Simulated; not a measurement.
**H2S (hydrogen sulfide): CCSDT(Q)/3-21G**

What is the vertical singlet–triplet gap of H2S (hydrogen sulfide) at CCSDT(Q)/3-21G? 

Program for the calculation: unnamed code.

56 further runs of the same task are left out: 2 that didn't finish, 54 set aside as unsound or not needed.

**What is known from experiment.**

For the gas, Raman spectroscopy puts the symmetric stretch ν₁ at 2602 cm⁻¹ at room temperature, in a natural fluid inclusion that also holds CH₄, CO₂ and N₂ [3]. Infrared absorption of H₂S diluted in SF₆ has its characteristic peak at 2625 cm⁻¹ [2]. The first is assigned to ν₁ but lies roughly 10 cm⁻¹ below the value of the isolated molecule, as expected for a dense gas mixture. The second is a maximum within the rotational structure, not a band origin, and does not separate the symmetric from the antisymmetric stretch.

In ice at 10 K, H₂S formed from SO₂ and H atoms absorbs at 2559 cm⁻¹ [1]. A small band at 1860 cm⁻¹ in the deuterium experiment is assigned to the D–S stretch of solid D₂S [1]. Both belong to molecules with neighbours, which lower the stretching frequency, so the gas values suit a free-molecule calculation better. Harmonic S–H frequencies should be expected roughly 4% above the measured fundamentals.

Photofragment excitation of jet-cooled H₂S in argon gives a single rovibronic line, 0₀₀–1₁₀ (upper–lower), at 71877.7 cm⁻¹, and a feature dominated by 1₁₀–0₀₀ at 71916.5 cm⁻¹ [4]. The rotationless band origin lies between them. These lines test energy differences between specific levels, not a vertical excitation energy.

Sources

[1] "Chemical pathways of SO2 with hydrogen atoms on interstellar ice analogues" (2024, arXiv:2411.09129)
[2] "Electrochemical and Infrared Absorption Spectroscopy Detection of SF6 Decomposition Products" (2017, doi:10.3390/s17112627)
[3] "Phase transitions in natural C-O-H-N-S fluid inclusions - implications for gas mixtures and the behavior of solid H2S at low temperatures" (2021, doi:10.1038/s41467-021-27269-6)
[4] "Rotational and nuclear-spin level dependent photodissociation dynamics of H2S" (2021, doi:10.1038/s41467-021-24782-6)

This is context; the session makes no direct comparison.

**1. The structure to begin with**

H2S: 3 atoms, total charge 0, spin state singlet. SMILES: `S`. The shape is that of a PBE0-D4/def2-TZVP optimisation.

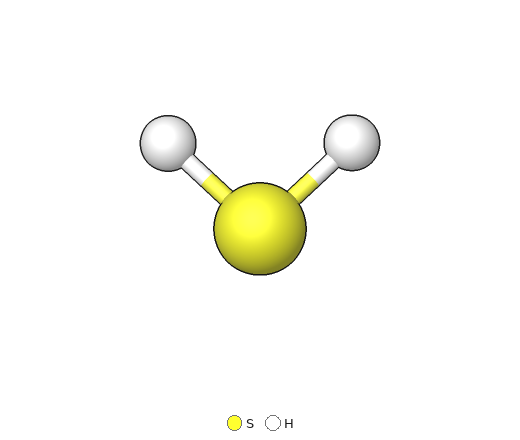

Viewed from a chosen angle; sulfur yellow, hydrogen white.

**2. A single-point energy at CCSDT(Q)/3-21G**

molecule.yaml reads:

```yaml
basis:
  gaussian: {orbitals: 3-21G.json}
crystal:
  periodic: [false, false, false]
  atoms:
    - {symbol: S, position_ang: [0.495500, -0.280600, 0.243900]}
    - {symbol: H, position_ang: [0.097900, 0.997700, 0.162400]}
    - {symbol: H, position_ang: [-0.593400, -0.717100, -0.406300]}
correlation: {method: ccsdt_q, frozen_orbitals: {H: 0, S: 5}}
accuracy: high
scf: {omitted_lower_state_checks: [cluster_reference, increment]}
```

The basis set 3-21G is read from a file made from the Basis Set Exchange's data (not shown).

The run is started by

```
dft run molecule.yaml --threads 1 --pin off --max-ram 2610MiB --events-out events.jsonl --progress --plain --runs-dir runs
```

The program printed, shortened:

```text
Warning: RAYON_NUM_THREADS=1 ignored (pool sized by the plan → 1); use --threads N
Functional definition: HF
  name "HF"
[...]
315 factors; integrals over basis functions are off by at most 4.1e-9 eV
[...]
mean field -10794.86969200 eV, -396.7041441556 hartree, gradient 8.5e-9 eV, S^2 0.000000; 0 other end points of the search recorded, 0 dependent functions left out
5 core orbitals not correlated: weight in the atoms' cores, before any rotation towards them, 1.000 or more for the frozen orbitals, at most 0.000 for the correlated occupied ones
reference -10794.86969200 eV, -396.7041441556 hartree; 4, 4 occupied and 8, 8 virtual orbitals, 315 factors
second order -1.67457780 eV of doubles, -0.00000000 eV of singles
cycle   1  -1.96945762 eV  change   -2.9e-1 eV  update   4.1e-2
[...]
cycle  19  -2.11492886 eV  change  -3.8e-10 eV  update  1.6e-10
perturbative correction -0.00202738 eV, -0.0000745048 hartree
Total energy: -10796.98664824 eV, -396.7819408623 hartree
Checks for a lower state left out: cluster_reference, increment
```

It took 0.53 s on 1 thread of Arm Neoverse V1, shared host.

**3. The triplet, same level**

job.yaml reads:

```yaml
crystal:
  periodic: [false, false, false]
  atoms:
    - {symbol: S, position_ang: [0.495500, -0.280600, 0.243900]}
    - {symbol: H, position_ang: [0.097900, 0.997700, 0.162400]}
    - {symbol: H, position_ang: [-0.593400, -0.717100, -0.406300]}
basis:
  gaussian:
    orbitals: 3-21G.json
correlation:
  method: ccsdt_q
  frozen_orbitals: {H: 0, S: 5}
accuracy: high
magnetization:
  spin_polarized: true
  initial_magnetization: 2
scf:
  omitted_lower_state_checks: [cluster_reference, increment]
```

The basis set 3-21G is read from a file made from the Basis Set Exchange's data (not shown).

The run is started by

```
dft run job.yaml --threads 1 --pin off --max-ram 2610MiB --events-out events.jsonl --progress --plain --runs-dir runs
```

The program printed, shortened:

```text
Warning: RAYON_NUM_THREADS=1 ignored (pool sized by the plan → 1); use --threads N
[... 2 set-up lines as earlier in the session ...]
[...]
315 factors; integrals over basis functions are off by at most 4.1e-9 eV
[...]
mean field -10788.71362753 eV, -396.4779129590 hartree, gradient 1.4e-8 eV, S^2 2.013384; 5 other end points of the search recorded, 0 dependent functions left out
5 core orbitals not correlated: weight in the atoms' cores, before any rotation towards them, 1.000 or more for the frozen orbitals, at most 0.000 for the correlated occupied ones
reference -10788.71362753 eV, -396.4779129590 hartree; 5, 3 occupied and 7, 9 virtual orbitals, 315 factors
second order -1.30580809 eV of doubles, -0.00000000 eV of singles
cycle   1  -1.59443094 eV  change   -2.9e-1 eV  update   4.4e-2
[...]
cycle  26  -1.78416766 eV  change   3.8e-10 eV  update  2.8e-10
perturbative correction -0.00130622 eV, -0.0000480026 hartree
Total energy: -10790.49910141 eV, -396.5435279137 hartree
Checks for a lower state left out: cluster_reference, increment
```

Run time: 2.2 s. Hardware: 1 thread of Arm Neoverse V1, shared host.

**4. Results**

Level: CCSDT(Q)/3-21G, 5 core orbitals frozen.

```
                                            quantity          value
                               singlet: total energy  -396.78194 Eh
singlet: correlation energy (5 core orbitals frozen)      -77.8 mEh
                              singlet: T1 diagnostic          0.005
                               triplet: total energy  -396.54353 Eh
triplet: correlation energy (5 core orbitals frozen)      -65.6 mEh
          triplet: ⟨S²⟩ of the reference determinant          2.013
                              triplet: T1 diagnostic          0.047
    vertical energy of the triplet above the singlet       6.488 eV
```

What this shows: At this shape the triplet lies 6.49 eV (626 kJ/mol) above the singlet. The T1 diagnostic (triplet) of 0.047 is above the customary mark for such species, so a single reference may not serve.
